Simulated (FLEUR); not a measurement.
# Collinear magnetic orders of Fe3Ge with FLEUR, part 2 of 3

Does Fe3Ge prefer parallel or opposed moments?

FLEUR MaX-R8.1; PBE; all-electron FLAPW, Dirac cores, scalar-relativistic bands.

So far, largest spin moment in the muffin-tin sphere (μB): step 2 (run 1 (ferro +++)) 2.27.

### 3. Start 2: antiferro q=(0,1/2,1/2) +-+-+-

An opposed order shows whether neighbours prefer unlike signs.

The cell is doubled to 8 atoms to hold this order. The mesh is halved along the doubled vector, so that both cells sample the same points. The k list default-1 (kpts.xml, not shown) is a Γ-centred 8×4×8 mesh.

Contents of inp.xml:

```
<?xml version="1.0" encoding="UTF-8" standalone="no"?>
<fleurInput fleurInputVersion="0.39">
   <comment>
      Fe3Ge
   </comment>
   <calculationSetup>
      <cutoffs Kmax="3.6" Gmax="10.8" GmaxXC="10.8" numbands="0"/>
      <scfLoop itmax="90" minDistance="0.00002" maxIterBroyd="15" imix="Anderson" alpha="0.05" precondParam="0.0" spinf="2.0" sdNocoIR="T"/>
      <coreElectrons ctail="T" frcor="F" kcrel="0" coretail_lmax="0"/>
      <xcFunctional name="pbe" relativisticCorrections="F"/>
      <magnetism jspins="2"/>
      <soc l_soc="F" theta="0.0" phi="0.0" spav="F"/>
      <expertModes spex="0" secvar="F"/>
      <geometryOptimization l_f="F" forcealpha="1.0" forcemix="BFGS" epsdisp="0.00001" epsforce="0.00001"/>
      <ldaU l_linMix="F" mixParam="0.05" spinf="1.0"/>
   </calculationSetup>
   <cell>
      <bzIntegration valenceElectrons="124.0" mode="hist" fermiSmearingEnergy="0.00183747">
         <kPointListSelection listName="default-1"/>
         <xi:include xmlns:xi="http://www.w3.org/2001/XInclude" href="kpts.xml"> </xi:include>
      </bzIntegration>
      <xi:include xmlns:xi="http://www.w3.org/2001/XInclude" href="sym.xml"> </xi:include>
      <bulkLattice scale="1.0">
         <bravaisMatrix>
            <row-1>    6.9173434617558840     0.0000000000000000     0.0000000000000000</row-1>
            <row-2>    0.0000000000000000    13.8346869235117680     0.0000000000000000</row-2>
            <row-3>    0.0000000000000000     6.9173434617558840     6.9173434617558840</row-3>
         </bravaisMatrix>
      </bulkLattice>
   </cell>
   <atomSpecies>
      <species name="Iron (Fe) 2.800" element="Fe" atomicNumber="26">
         <mtSphere radius="2.38" gridPoints="787" logIncrement="0.016"/>
         <atomicCutoffs lmax="8" lnonsphr="6"/>
         <electronConfig flipSpins="F">
            <coreConfig>(1s1/2) (2s1/2) (2p1/2) (2p3/2)</coreConfig>
            <valenceConfig>(3s1/2) (3p1/2) (3p3/2) (4s1/2) (3d3/2) (3d5/2)</valenceConfig>
            <stateOccupation state="(3d3/2)" spinUp="1.4" spinDown="1.0"/>
            <stateOccupation state="(3d5/2)" spinUp="3.0" spinDown="0.6"/>
         </electronConfig>
         <energyParameters s="4" p="4" d="3" f="4"/>
         <lo type="SCLO" l="0" n="3" eDeriv="0"/>
         <lo type="SCLO" l="1" n="3" eDeriv="0"/>
      </species>
      <species name="Iron (Fe) -2.800" element="Fe" atomicNumber="26">
         <mtSphere radius="2.38" gridPoints="787" logIncrement="0.016"/>
         <atomicCutoffs lmax="8" lnonsphr="6"/>
         <electronConfig flipSpins="F">
            <coreConfig>(1s1/2) (2s1/2) (2p1/2) (2p3/2)</coreConfig>
            <valenceConfig>(3s1/2) (3p1/2) (3p3/2) (4s1/2) (3d3/2) (3d5/2)</valenceConfig>
            <stateOccupation state="(3d3/2)" spinUp="1.0" spinDown="1.4"/>
            <stateOccupation state="(3d5/2)" spinUp="0.6" spinDown="3.0"/>
         </electronConfig>
         <energyParameters s="4" p="4" d="3" f="4"/>
         <lo type="SCLO" l="0" n="3" eDeriv="0"/>
         <lo type="SCLO" l="1" n="3" eDeriv="0"/>
      </species>
      <species name="Germanium (Ge)" element="Ge" atomicNumber="32">
         <mtSphere radius="2.38" gridPoints="787" logIncrement="0.016"/>
         <atomicCutoffs lmax="8" lnonsphr="6"/>
         <electronConfig flipSpins="F">
            <coreConfig>(1s1/2) (2s1/2) (2p1/2) (2p3/2) (3s1/2) (3p1/2) (3p3/2)</coreConfig>
            <valenceConfig>(4s1/2) (3d3/2) (3d5/2) (4p1/2) (4p3/2)</valenceConfig>
            <stateOccupation state="(4p1/2)" spinUp="0.333333" spinDown="0.333333"/>
            <stateOccupation state="(4p3/2)" spinUp="0.666667" spinDown="0.666667"/>
         </electronConfig>
         <energyParameters s="4" p="4" d="3" f="4"/>
      </species>
   </atomSpecies>
   <atomGroups>
      <atomGroup species="Iron (Fe) 2.800">
         <relPos label="                   1">.0000000000 .0000000000 1.000/2.000</relPos>
         <force calculate="T" relaxXYZ="TTT"/>
      </atomGroup>
      <atomGroup species="Iron (Fe) -2.800">
         <relPos label="                   2">.0000000000 1.000/2.000 1.000/2.000</relPos>
         <force calculate="T" relaxXYZ="TTT"/>
      </atomGroup>
      <atomGroup species="Iron (Fe) 2.800">
         <relPos label="                   3">1.000/2.000 1.000/4.000 .0000000000</relPos>
         <force calculate="T" relaxXYZ="TTT"/>
      </atomGroup>
      <atomGroup species="Iron (Fe) -2.800">
         <relPos label="                   4">1.000/2.000 -1.000/4.000 .0000000000</relPos>
         <force calculate="T" relaxXYZ="TTT"/>
      </atomGroup>
      <atomGroup species="Iron (Fe) 2.800">
         <relPos label="                   5">1.000/2.000 -1.000/4.000 1.000/2.000</relPos>
         <force calculate="T" relaxXYZ="TTT"/>
      </atomGroup>
      <atomGroup species="Iron (Fe) -2.800">
         <relPos label="                   6">1.000/2.000 1.000/4.000 1.000/2.000</relPos>
         <force calculate="T" relaxXYZ="TTT"/>
      </atomGroup>
      <atomGroup species="Germanium (Ge)">
         <relPos label="                   7">.0000000000 .0000000000 .0000000000</relPos>
         <force calculate="T" relaxXYZ="TTT"/>
      </atomGroup>
      <atomGroup species="Germanium (Ge)">
         <relPos label="                   8">.0000000000 1.000/2.000 .0000000000</relPos>
         <force calculate="T" relaxXYZ="TTT"/>
      </atomGroup>
   </atomGroups>
   <output dos="F" band="F" slice="F">
      <bandDOS minEnergy="-.5*Htr" maxEnergy="0.5*Htr" sigma="0.015" storeEVData="T"/>
      <plotting iplot="0" polar="F">
         <plot TwoD="T" vec1="  1.0  0.0  0.0" vec2="  0.0  1.0  0.0" vec3="  0.0  0.0  1.0" zero="  0.0  0.0  0.0" file="plot"/>
      </plotting>
      <moessbauerParams electricFieldGradient="F" isomerShift="F" coreHyperfine="F" valenceHyperfine="F"/>
   </output>
</fleurInput>
```

Contents of crystal.txt:

```
Fe3Ge
&input film=F cartesian=F /
3.66050052000  0.00000000000  0.00000000000
0.00000000000  7.32100104000  0.00000000000
0.00000000000  3.66050052000  3.66050052000
1.8897261246
1.0 1.0 1.0

8
26 0.00000000000  0.00000000000  0.50000000000 : 2.800
26 0.00000000000  0.50000000000  0.50000000000 : -2.800
26 0.50000000000  0.25000000000  0.00000000000 : 2.800
26 0.50000000000  0.75000000000  0.00000000000 : -2.800
26 0.50000000000  0.75000000000  0.50000000000 : 2.800
26 0.50000000000  0.25000000000  0.50000000000 : -2.800
32 0.00000000000  0.00000000000  0.00000000000
32 0.00000000000  0.50000000000  0.00000000000

&kpt div1=8 div2=4 div3=8 gamma=T /
```

The run is started by

```
OMP_NUM_THREADS=1 inpgen -f crystal.txt > inpgen.log  # inp.xml is then edited as shown
OMP_NUM_THREADS=1 mpirun -n 4 fleur_MPI > fleur.log
```

What it wrote:

```text
[banner, memory and clock lines left out]
Welcome to FLEUR        (www.flapw.de)
      MaX-Release 8.1          (www.max-centre.eu)

 ========== k-point set info ==========
 Selected k-point list: default-1
 k-point list type: mesh
 0 x 0 x 0
 Number of k points: 92

 [... set-up left out ...]
 Iteration:     1   Distance:      12.44638519 me/bohr^3
 Iteration:     2   Distance:      11.90461046 me/bohr^3
 Iteration:     3   Distance:       8.60564434 me/bohr^3
 Iteration:     4   Distance:       6.13723951 me/bohr^3
 Iteration:     5   Distance:       3.46893019 me/bohr^3
 Iteration:     6   Distance:       2.54708387 me/bohr^3
 Iteration:     7   Distance:       1.47517762 me/bohr^3
 Iteration:     8   Distance:       1.22960008 me/bohr^3
[... lines left out ...]
 Iteration:    19   Distance:       0.02881812 me/bohr^3
 Iteration:    20   Distance:       0.02142708 me/bohr^3
 Iteration:    21   Distance:       0.01921732 me/bohr^3
 Iteration:    22   Distance:       0.01074218 me/bohr^3
 Iteration:    23   Distance:       0.01011701 me/bohr^3
 Iteration:    24   Distance:       0.00592694 me/bohr^3

--- out.xml (last complete iteration) ---
<iteration numberForCurrentRun="   24" overallNumber="   24">
         [... left out ...]
         <bandgap value="0.0000001702" units="eV"/>
         <sumValenceSingleParticleEnergies value="-86.5348846138" units="Htr"/>
         <FermiEnergy value="0.3778040304" units="Htr"/>
         [... left out ...]
         <magneticMomentsInMTSpheres units="muBohr">
            <globalMagMoment atomType="1" vec="0.00000   0.00000   2.18312"/>
            <globalMagMoment atomType="2" vec="0.00000   0.00000  -2.18312"/>
            <globalMagMoment atomType="3" vec="0.00000   0.00000   2.10697"/>
            <globalMagMoment atomType="4" vec="0.00000   0.00000  -2.10697"/>
            <globalMagMoment atomType="5" vec="0.00000   0.00000   2.10699"/>
            <globalMagMoment atomType="6" vec="0.00000   0.00000  -2.10699"/>
            <globalMagMoment atomType="7" vec="0.00000   0.00000  -0.00437"/>
            <globalMagMoment atomType="8" vec="0.00000   0.00000   0.00437"/>
         </magneticMomentsInMTSpheres>
         [... left out ...]
         <totalEnergy value="   -11834.9678237533" units="Htr">
            <sumOfEigenvalues value="    -6816.9160630632">
               <coreElectrons value="-6730.3811784494"/>
               <valenceElectrons value="-86.5348846138"/>
            </sumOfEigenvalues>
         [... left out ...]
            <freeEnergy value="-11834.9705038703"/>
            <extrapolationTo0K value="-11834.9691638118"/>
         </totalEnergy>
         <densityConvergence units="me/bohr^3">
            <chargeDensity spin="1" distance="0.0033197952"/>
            <chargeDensity spin="2" distance="0.0033159247"/>
            <overallChargeDensity distance="0.0029839869"/>
            <spinDensity distance="0.0059269399"/>
         </densityConvergence>
      </iteration>
```

Wall time 6 min (4 MPI ranks of Intel Xeon Platinum 8375C at 2.90GHz (Ice Lake), shared host); peak memory 0.88 GiB.

The run was cut off at its time limit.

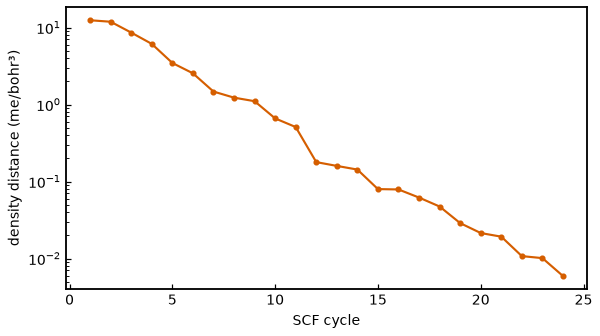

Distance of input and output densities by cycle.

After 24 cycles the density distance stands at 0.0059 me/bohr³, still falling.

### 4. Run 3 (antiferro q=(0,0,1/2) +-+--+)

Reversing part of the moments tests the sign of the couplings between them.

This order needs a doubled cell of 8 atoms. The mesh is halved along the doubled vector, so that both cells sample the same points. The k list default-1 (kpts.xml, not shown) is a Γ-centred 8×8×4 mesh.

inp.xml, as its differences from that of step 3:

```diff
@@ -25,4 +25,4 @@
             <row-1>    6.9173434617558840     0.0000000000000000     0.0000000000000000</row-1>
-            <row-2>    0.0000000000000000    13.8346869235117680     0.0000000000000000</row-2>
-            <row-3>    0.0000000000000000     6.9173434617558840     6.9173434617558840</row-3>
+            <row-2>    0.0000000000000000     6.9173434617558840     0.0000000000000000</row-2>
+            <row-3>    0.0000000000000000     0.0000000000000000    13.8346869235117680</row-3>
          </bravaisMatrix>
@@ -71,3 +71,4 @@
       <atomGroup species="Iron (Fe) 2.800">
-         <relPos label="                   1">.0000000000 .0000000000 1.000/2.000</relPos>
+         <relPos label="                   1">.0000000000 1.000/2.000 1.000/4.000</relPos>
+         <relPos label="                   6">1.000/2.000 .0000000000 -1.000/4.000</relPos>
          <force calculate="T" relaxXYZ="TTT"/>
@@ -75,3 +76,4 @@
       <atomGroup species="Iron (Fe) -2.800">
-         <relPos label="                   2">.0000000000 1.000/2.000 1.000/2.000</relPos>
+         <relPos label="                   2">.0000000000 1.000/2.000 -1.000/4.000</relPos>
+         <relPos label="                   5">1.000/2.000 .0000000000 1.000/4.000</relPos>
          <force calculate="T" relaxXYZ="TTT"/>
@@ -79,3 +81,3 @@
       <atomGroup species="Iron (Fe) 2.800">
-         <relPos label="                   3">1.000/2.000 1.000/4.000 .0000000000</relPos>
+         <relPos label="                   3">1.000/2.000 1.000/2.000 .0000000000</relPos>
          <force calculate="T" relaxXYZ="TTT"/>
@@ -83,11 +85,3 @@
       <atomGroup species="Iron (Fe) -2.800">
-         <relPos label="                   4">1.000/2.000 -1.000/4.000 .0000000000</relPos>
-         <force calculate="T" relaxXYZ="TTT"/>
-      </atomGroup>
-      <atomGroup species="Iron (Fe) 2.800">
-         <relPos label="                   5">1.000/2.000 -1.000/4.000 1.000/2.000</relPos>
-         <force calculate="T" relaxXYZ="TTT"/>
-      </atomGroup>
-      <atomGroup species="Iron (Fe) -2.800">
-         <relPos label="                   6">1.000/2.000 1.000/4.000 1.000/2.000</relPos>
+         <relPos label="                   4">1.000/2.000 1.000/2.000 1.000/2.000</relPos>
          <force calculate="T" relaxXYZ="TTT"/>
@@ -99,3 +93,3 @@
       <atomGroup species="Germanium (Ge)">
-         <relPos label="                   8">.0000000000 1.000/2.000 .0000000000</relPos>
+         <relPos label="                   8">.0000000000 .0000000000 1.000/2.000</relPos>
          <force calculate="T" relaxXYZ="TTT"/>
```

Contents of crystal.txt:

```
Fe3Ge
&input film=F cartesian=F /
3.66050052000  0.00000000000  0.00000000000
0.00000000000  3.66050052000  0.00000000000
0.00000000000  0.00000000000  7.32100104000
1.8897261246
1.0 1.0 1.0

8
26 0.00000000000  0.50000000000  0.25000000000 : 2.800
26 0.00000000000  0.50000000000  0.75000000000 : -2.800
26 0.50000000000  0.50000000000  0.00000000000 : 2.800
26 0.50000000000  0.50000000000  0.50000000000 : -2.800
26 0.50000000000  0.00000000000  0.25000000000 : -2.800
26 0.50000000000  0.00000000000  0.75000000000 : 2.800
32 0.00000000000  0.00000000000  0.00000000000
32 0.00000000000  0.00000000000  0.50000000000

&kpt div1=8 div2=8 div3=4 gamma=T /
```

What it wrote:

```text
[banner, memory and clock lines left out]
Welcome to FLEUR        (www.flapw.de)
      MaX-Release 8.1          (www.max-centre.eu)

 ========== k-point set info ==========
 Selected k-point list: default-1
 k-point list type: mesh
 0 x 0 x 0
 Number of k points: 48

 [... set-up left out ...]
 Iteration:     1   Distance:      13.63473794 me/bohr^3
 Iteration:     2   Distance:      13.02570444 me/bohr^3
 Iteration:     3   Distance:      10.15595779 me/bohr^3
 Iteration:     4   Distance:       6.72470584 me/bohr^3
 Iteration:     5   Distance:       3.74618186 me/bohr^3
[...]
<sumOfEigenvalues value="    -6816.9234864123">
               <coreElectrons value="-6730.4014950653"/>
               <valenceElectrons value="-86.5219913470"/>
            </sumOfEigenvalues>
         [... left out ...]
            <freeEnergy value="-11834.9584884632"/>
            <extrapolationTo0K value="-11834.9569350981"/>
         </totalEnergy>
         <densityConvergence units="me/bohr^3">
            <chargeDensity spin="1" distance="0.0000091974"/>
            <chargeDensity spin="2" distance="0.0000067518"/>
            <overallChargeDensity distance="0.0000081715"/>
            <spinDensity distance="0.0000139134"/>
         </densityConvergence>
      </iteration>
```

Wall time 4.2 min (4 MPI ranks); peak memory 0.51 GiB.

Spin moment in the muffin-tin sphere by atom:

```
atom  spin moment in the muffin-tin sphere (μB)
 Fe1                                       2.03
 Fe2                                      -2.03
 Fe3                                       2.13
 Fe4                                      -2.13
 Fe5                                      -2.03
 Fe6                                       2.03
 Ge7                                      -0.02
 Ge8                                       0.02
```

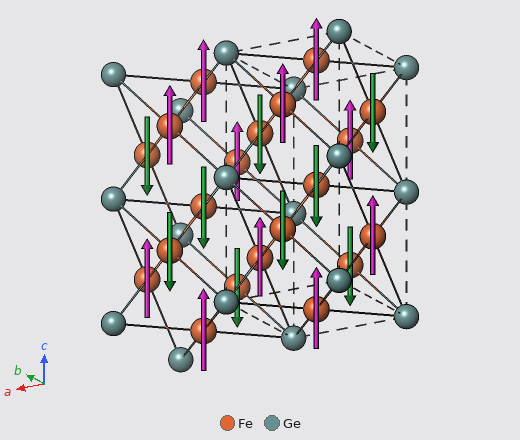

Spin moment in the muffin-tin sphere as arrows, the longest 2.13 μB. Up and down stand for the sign. Arrows give size and sign along the axis of quantisation, drawn up and down the page. The two directions have two colours. 2×1×1 cells are drawn. Some periodic images of atoms are drawn too.

This step gave:

| Item | Value |
| --- | --- |
| free energy | -322045.6266 eV |
| program's band gap on this mesh (in a metal only a level spacing) | 5.00e-9 eV |
| magnetization | 0 μB |
| final state | antiferromagnetic |

It lies 204 meV a seeded atom over the first start, and its largest moment is 2.13 μB against 2.27 μB.

### 5. Order 4, typed as antiferro q=(1/2,1/2,1/2) +-+-+-

Another pattern of signs weighs the neighbour shells otherwise.

This order needs a doubled cell of 8 atoms. The mesh is halved along the doubled vector, so that both cells sample the same points. The k list default-1 (kpts.xml, not shown) is a Γ-centred 4×8×8 mesh.

inp.xml, as its differences from that of step 4:

```diff
@@ -24,5 +24,5 @@
          <bravaisMatrix>
-            <row-1>    6.9173434617558840     0.0000000000000000     0.0000000000000000</row-1>
-            <row-2>    0.0000000000000000     6.9173434617558840     0.0000000000000000</row-2>
-            <row-3>    0.0000000000000000     0.0000000000000000    13.8346869235117680</row-3>
+            <row-1>   13.8346869235117680     0.0000000000000000     0.0000000000000000</row-1>
+            <row-2>    6.9173434617558840     6.9173434617558840     0.0000000000000000</row-2>
+            <row-3>    6.9173434617558840     0.0000000000000000     6.9173434617558840</row-3>
          </bravaisMatrix>
@@ -71,4 +71,3 @@
       <atomGroup species="Iron (Fe) 2.800">
-         <relPos label="                   1">.0000000000 1.000/2.000 1.000/4.000</relPos>
-         <relPos label="                   6">1.000/2.000 .0000000000 -1.000/4.000</relPos>
+         <relPos label="                   1">1.000/2.000 1.000/2.000 1.000/2.000</relPos>
          <force calculate="T" relaxXYZ="TTT"/>
@@ -76,4 +75,3 @@
       <atomGroup species="Iron (Fe) -2.800">
-         <relPos label="                   2">.0000000000 1.000/2.000 -1.000/4.000</relPos>
-         <relPos label="                   5">1.000/2.000 .0000000000 1.000/4.000</relPos>
+         <relPos label="                   2">.0000000000 1.000/2.000 1.000/2.000</relPos>
          <force calculate="T" relaxXYZ="TTT"/>
@@ -81,3 +79,4 @@
       <atomGroup species="Iron (Fe) 2.800">
-         <relPos label="                   3">1.000/2.000 1.000/2.000 .0000000000</relPos>
+         <relPos label="                   3">.0000000000 1.000/2.000 .0000000000</relPos>
+         <relPos label="                   5">.0000000000 .0000000000 1.000/2.000</relPos>
          <force calculate="T" relaxXYZ="TTT"/>
@@ -85,3 +84,4 @@
       <atomGroup species="Iron (Fe) -2.800">
-         <relPos label="                   4">1.000/2.000 1.000/2.000 1.000/2.000</relPos>
+         <relPos label="                   4">1.000/2.000 1.000/2.000 .0000000000</relPos>
+         <relPos label="                   6">1.000/2.000 .0000000000 1.000/2.000</relPos>
          <force calculate="T" relaxXYZ="TTT"/>
@@ -93,3 +93,3 @@
       <atomGroup species="Germanium (Ge)">
-         <relPos label="                   8">.0000000000 .0000000000 1.000/2.000</relPos>
+         <relPos label="                   8">1.000/2.000 .0000000000 .0000000000</relPos>
          <force calculate="T" relaxXYZ="TTT"/>
```

Contents of crystal.txt:

```
Fe3Ge
&input film=F cartesian=F /
7.32100104000  0.00000000000  0.00000000000
3.66050052000  3.66050052000  0.00000000000
3.66050052000  0.00000000000  3.66050052000
1.8897261246
1.0 1.0 1.0

8
26 0.50000000000  0.50000000000  0.50000000000 : 2.800
26 0.00000000000  0.50000000000  0.50000000000 : -2.800
26 0.00000000000  0.50000000000  0.00000000000 : 2.800
26 0.50000000000  0.50000000000  0.00000000000 : -2.800
26 0.00000000000  0.00000000000  0.50000000000 : 2.800
26 0.50000000000  0.00000000000  0.50000000000 : -2.800
32 0.00000000000  0.00000000000  0.00000000000
32 0.50000000000  0.00000000000  0.00000000000

&kpt div1=4 div2=8 div3=8 gamma=T /
```

What it wrote:

```text
[banner, memory and clock lines left out]
Welcome to FLEUR        (www.flapw.de)
      MaX-Release 8.1          (www.max-centre.eu)

 ========== k-point set info ==========
 Selected k-point list: default-1
 k-point list type: mesh
 0 x 0 x 0
 Number of k points: 80

 [... set-up left out ...]
 Iteration:     1   Distance:      13.25656124 me/bohr^3
 Iteration:     2   Distance:      12.71331418 me/bohr^3
 Iteration:     3   Distance:       7.13078939 me/bohr^3
 Iteration:     4   Distance:       4.36556940 me/bohr^3
 Iteration:     5   Distance:       3.34020591 me/bohr^3
[...]
<sumOfEigenvalues value="    -6816.9902656378">
               <coreElectrons value="-6730.4138492881"/>
               <valenceElectrons value="-86.5764163497"/>
            </sumOfEigenvalues>
         [... left out ...]
            <freeEnergy value="-11834.9718773003"/>
            <extrapolationTo0K value="-11834.9707187605"/>
         </totalEnergy>
         <densityConvergence units="me/bohr^3">
            <chargeDensity spin="1" distance="0.0000081464"/>
            <chargeDensity spin="2" distance="0.0000081515"/>
            <overallChargeDensity distance="0.0000099849"/>
            <spinDensity distance="0.0000128812"/>
         </densityConvergence>
      </iteration>
```

Run time: 5 min. Hardware: 4 MPI ranks; peak memory 0.61 GiB.

This step gave:

```
free energy                                                       : -322045.9910 eV
program's band gap on this mesh (in a metal only a level spacing) : 0.002655 eV
magnetization                                                     : 0 μB
final state                                                       : antiferromagnetic
largest moment                                                    : 2.099 μB
```

It lies 143 meV a seeded atom over the first start, and its largest moment is 2.10 μB against 2.27 μB.

(Part 2 of 3 ends here.)

[Logs and program files are shortened in this print: banners, set-up blocks, solver, clock and traceback lines can be left out without a mark of their own.]

[Logs are printed without paths, hosts, clocks, repeated set-up lines and the standing remarks that a program may print on its own settings, such as how far it seeks lower states.]

[Hosts, paths, dates, database ids (printed as entryN), source tags and the programs' standing remarks are cut or masked in the printed files.]

[Where a cell is said to come from a database of computed structures, the database is the Materials Project.]
